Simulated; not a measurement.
## Single-point calculation of Be₂HN

- system: Be₂HN (R-3m, 4 atoms in the cell)
- method: DFT PBEsol, scalar-relativistic, plane waves, PAW, no spin polarisation

The structure was made by swapping elements on the sites of another compound; it need not be a known phase. It belongs to a series of runs on one base structure; here: Sr replaced by Be, lengths x 0.759, a random strain and shift of atoms within the space group. Figures and captions count atoms from 1; the log counts them from 0 in places.

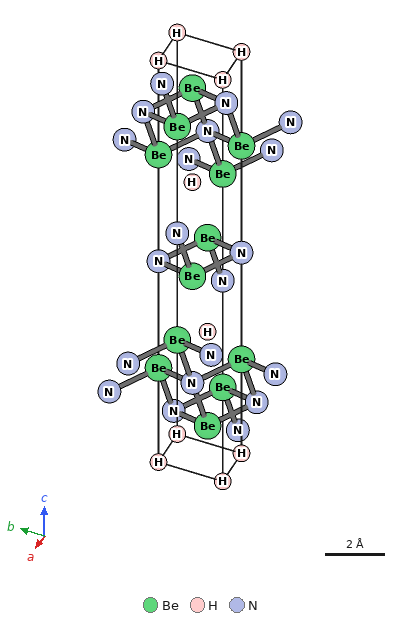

Fig. 1: The input geometry (ball-and-stick view of the cell 3 times as large as that of the calculation, set on its symmetry axes, seen at an oblique angle; bonded neighbours outside the cell are drawn too).

Input
```yaml
crystal:
  lattice:
    - [1.4804434249, 0.8547344099, 4.8215121907]
    - [-1.4804434249, 0.8547344099, 4.8215121907]
    - [0.0, -1.7094688198, 4.8215121907]
  atoms:
    - { symbol: Be, position: [0.7657438362, 0.7657438362, 0.7657438362] }
    - { symbol: Be, position: [0.2342561638, 0.2342561638, 0.2342561638] }
    - { symbol: H, position: [0.0, 0.0, 0.0] }
    - { symbol: "N", position: [0.5, 0.5, 0.5] }
basis:
  ecutwfc: 420
kpoints:
  mp_grid: { grid: [9, 9, 9] }
hamiltonian:
  xc: pbesol
scf:
  occupations: { method: gaussian, width: 0.1 }
output:
  forces: true
  stress: true
  eigenvalues: true
```

Machine: 1 thread of an x86-64 CPU, shared host.

Launched with:
```bash
dft run input.yaml --threads 1 --pin off --max-ram 1331MiB --backend cpu --events-out ev --progress --plain --runs-dir out
```

Output
```
basis.fft_grid_basis auto: the FFT boxes are laid along the combinations [[1, 0, -1], [0, 1, -1], [0, 0, 1]] of the cell's own vectors, 2.961, 2.961 and 5.116 Å long. The dense box has 20×20×36 points. Along the cell's own vectors, as sized, it would have 36×36×36, 3.24 times as many. Of the 12 symmetry operations that the crystal satisfies within crystal.symmetry.tolerance (time reversal apart; of a slab, those that keep its plane) the dense box along the cell's own vectors carries 12, and the one as laid loses 8 of those. basis.fft_grid_basis: typed keeps the cell's own vectors: state it where this run's energies or levels are differenced outside the engine with another run's, or held beside a run that keeps those vectors.
Engine: dft, x86_64-unknown-linux-gnu
Pseudopotentials: kind: paw
Pseudopotential: Be, paw, valence charge 2, recommended cutoff 420 eV (normal), Be.paw
Pseudopotential: H, paw, valence charge 1, recommended cutoff 420 eV (normal), H.paw
Pseudopotential: N, paw, valence charge 5, recommended cutoff 420 eV (normal), N.paw
Functional definition: PBEsol
  exchange = pbesol_x
  correlation = pbesol_c
Crystal: 4 atoms, lattice volume = 36.606 Å³
Basis set: ecut = 420 eV, 707 PW (Γ), FFT grids on a1−a3, a2−a3, a3, exchange–correlation on 40×40×72 points (8 copies of the dense FFT grid, shifted against one another)
Bands: 9, of which v1, the nominal top of the filled ones, is band 5 counted from 1 (4 counted from 0)
Symmetry: 12 space group operations
Space group: R-3m (ITA 166), of the structure as read, at distance tolerance 3.3e-5 Å
k-points: 85 of 729
Non-local potential: Be, projectors of the file, l = 0: 2, l = 1: 2, l = 2: 1
Non-local potential: H, projectors of the file, l = 0: 2, l = 1: 1
Non-local potential: N, projectors of the file, l = 0: 2, l = 1: 2, l = 2: 1
PAW form: soft (Blöchl's): semilocal exchange-correlation on the pseudo side does not see the compensation charge
PAW frozen core: Be, regenerated for the run's functional, and the local potential with it (the file was generated under x = pbe(κ = 0.804, μ = 0.2195149727645171), c = pbe(β = 0.06672455060314922))
PAW frozen core: N, regenerated for the run's functional, and the local potential with it (the file was generated under x = pbe(κ = 0.804, μ = 0.2195149727645171), c = pbe(β = 0.06672455060314922))
PAW one-centre angular grid: Be, 110 points (default); XC on 64 Gauss nodes
PAW one-centre angular grid: H, 110 points (default); XC on 64 Gauss nodes
PAW one-centre angular grid: N, 110 points (default); XC on 64 Gauss nodes
Initial density: superposition of atomic densities (neutral atoms: chi_scale 0, normalization atom), corrected by the library's trained network
Initial wavefunctions: pseudopotential atomic-orbital guess
Functional: x = pbesol(κ = 0.804, μ = 0.12345679012345678), c = pbesol(β = 0.046)
SCF iter   1: F=—  HF=-574.953827 eV  |F-HF|=—  |Δ(HF+E_count)|=         —  Δρ=4.73e-3  dr2=1.15e-2  ethr=1.77e-3  ⟨swp⟩=5.2  Hψ=5345  notcnv=0
preconditioner: auto → none  [insulator: Δε(μ)=0.878 eV  Ē_g=10.843 eV  σ=0.100 eV  W_gap=1.00  n_scr=2 (ndim 8)  ℏωp=19.4 eV  f_vac=0.000  D(μ)=0.00/eV (n_scr^D=0)  ε∞_Penn≈4.2]
SCF iter   2: F=—  HF=-574.949371 eV  |F-HF|=—  |Δ(HF+E_count)|=   4.46e-3  Δρ=1.71e-3  dr2=1.10e-3  ethr=1.15e-4  ⟨swp⟩=1.0  Hψ=1456  notcnv=0
SCF iter   3: F=—  HF=-574.948970 eV  |F-HF|=—  |Δ(HF+E_count)|=   4.01e-4  Δρ=4.96e-4  dr2=1.01e-4  ethr=1.10e-5  ⟨swp⟩=2.4  Hψ=1129  notcnv=0
SCF iter   4: F=—  HF=-574.948958 eV  |F-HF|=—  |Δ(HF+E_count)|=   1.19e-5  Δρ=3.91e-4  dr2=6.41e-5  ethr=1.01e-6  ⟨swp⟩=2.1  Hψ=1116  notcnv=0
SCF iter   5: F=—  HF=-574.948971 eV  |F-HF|=—  |Δ(HF+E_count)|=   1.28e-5  Δρ=1.45e-4  dr2=8.49e-6  ethr=6.41e-7  ⟨swp⟩=2.0  Hψ=1050  notcnv=0
SCF iter   6: F=—  HF=-574.948970 eV  |F-HF|=—  |Δ(HF+E_count)|=   1.53e-6  Δρ=2.69e-5  dr2=2.87e-7  ethr=8.49e-8  ⟨swp⟩=2.6  Hψ=1057  notcnv=0
SCF iter   7: F=-574.948970 eV  HF=-574.948970 eV  |F-HF|=1.47e-9  |Δ(HF+E_count)|=   4.28e-8  Δρ=2.39e-6  dr2=2.22e-9  ethr=1.00e-9  ⟨swp⟩=4.1  Hψ=2352  notcnv=0
the search or the solves at the SCF's close seem to have found levels that the self-consistency loop had missed (the run counts 1). By its estimate they hold under 1e-12 electrons; where the run keeps them, the occupations were computed again with them
SCF 1 converged in 7 iterations: F = -574.948970 eV  dr2 = 2.22e-9
  greatest PAW one-centre occupation: 0.774 electrons in one spin orbital (limit 2), on the N atom at site 3 (counted from 0), in its partial waves of l = 0
SCF converged after 7 iterations
Free energy (F): -574.948970 eV
Harris-Foulkes:  -574.948970 eV  (|F-HF|=1.47e-9)
Internal energy: -574.948970 eV  (E = F + TS)
E sigma→0 (E₀):  -574.948970 eV
Fermi energy:    4.426765 eV
--- Per-component energies (eV) ---
  E_band       = -11.787300
  E_kinetic    = 170.317248
  E_local      = -316.709888  (includes V_loc(G=0)·N_el)
  E_nonlocal   = 52.897052
  E_hartree    = 112.685238
  E_xc         = -102.609175
  E_vxc        = -122.806821  (∫ρ·V_xc dr)
  E_paw        = -235.861193  (= ΣΔE_a)
  E_vpaw       = -20.855275  (= ΣTr[D̂ρ^β])
  E_aug_tail   = -0.000941  (compensation charges beyond the density's cutoff)
  E_ewald      = -255.714472
  E_core_change = 0.047161  (= ΣΔE_core)
  E_smearing   = -0.000000  (= −TS)
  E_closure    = -0.000000  (closes the sum)
  Σ components = -574.948970   (vs F -574.948970, Δ=0.00e0)
--- Forces (eV/Å), atoms counted from 1 ---
  atom   1  Be     0.00000000     0.00000000     2.82759610
  atom   2  Be    -0.00000000    -0.00000000    -2.82759610
  atom   3  H      0.00000000     0.00000000    -0.00000000
  atom   4  N     -0.00000000     0.00000000     0.00000000
  max |Σ_I F_I| component: 4.44e-16 eV/Å
--- Stress (GPa, compression-positive) ---
      -35.688486      -0.000000      -0.000000
       -0.000000     -35.688486       0.000000
       -0.000000       0.000000     -34.035839
  P = ⅓ Tr σ = -35.1376 GPa (-351.376 kbar)
--- Band table (eV; the first three rows and the last of 85) ---
  k-point 0: bands = ["-10.5414", "-2.1581", "-0.3220", "4.0503", "4.0503", "9.4033", "10.0327", "12.3003", "12.3003"]
  k-point 1: bands = ["-10.3825", "-1.9748", "-0.1174", "3.1624", "3.8069", "9.2712", "10.6532", "11.6795", "12.4684"]
  k-point 2: bands = ["-9.9343", "-1.5016", "0.4857", "1.4464", "3.2682", "8.6120", "9.8136", "11.1504", "12.3766"]
  k-point 84: bands = ["-10.3021", "-3.4102", "3.0608", "3.1281", "3.7877", "6.3696", "11.0834", "12.0194", "12.7897"]
```

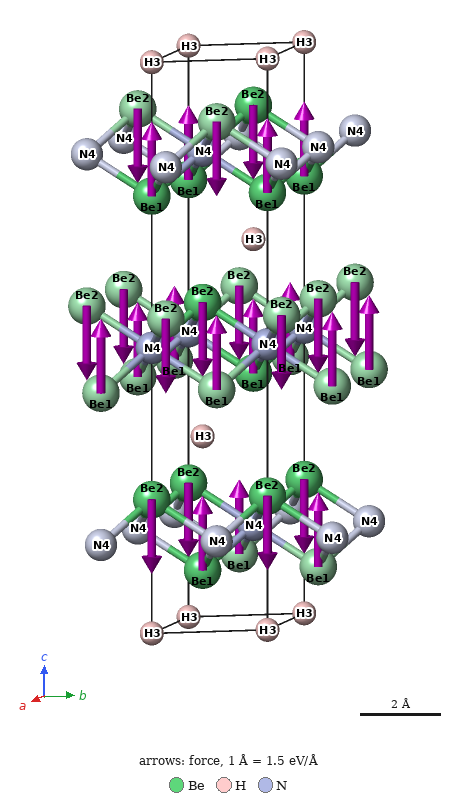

Fig. 2: Forces on the atoms as pink arrows (ball-and-stick view of the cell 3 times as large as that of the calculation, set on its symmetry axes, seen slightly off an axis; neighbours outside the cell are drawn fainter; atoms are numbered from 1 in the order of the input). The largest act on Be1, Be2 (2.83 eV/Å). The geometry is not a stationary point of this energy.

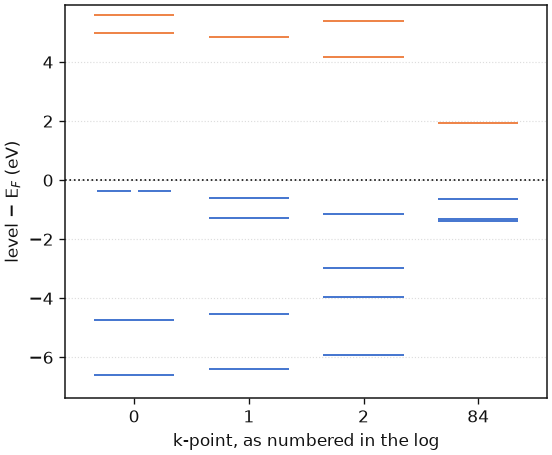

Fig. 3: Kohn–Sham levels near the Fermi level (dotted) at the few k-points that the log prints; levels within 0.02 eV of each other stand side by side. Among these points the highest filled and lowest empty levels are 2.32 eV apart; the gap on the full mesh, 0.75 eV, has an edge at a point that isn't printed.

Key numbers

```json
{"quantity": "outcome", "value": "converged"}
{"quantity": "space group (tolerance 0.01 Å)", "value": "R-3m (166)"}
{"quantity": "electrons treated", "value": "10"}
{"quantity": "free energy", "value": "−574.9490 eV"}
{"quantity": "Fermi energy", "value": "4.427 eV"}
{"quantity": "gap on the k-point mesh", "value": "0.75 eV"}
{"quantity": "pressure", "value": "−35.14 GPa"}
{"quantity": "largest force (length of the vector)", "value": "2.828 eV/Å"}
{"quantity": "wall time", "value": "9.1 s (CPU time 5.3 s; the host was busy)"}
{"quantity": "peak memory", "value": "0.33 GiB"}
```

Remarks

The cell is under a tension of 35 GPa at this level, so it is not at its equilibrium volume.
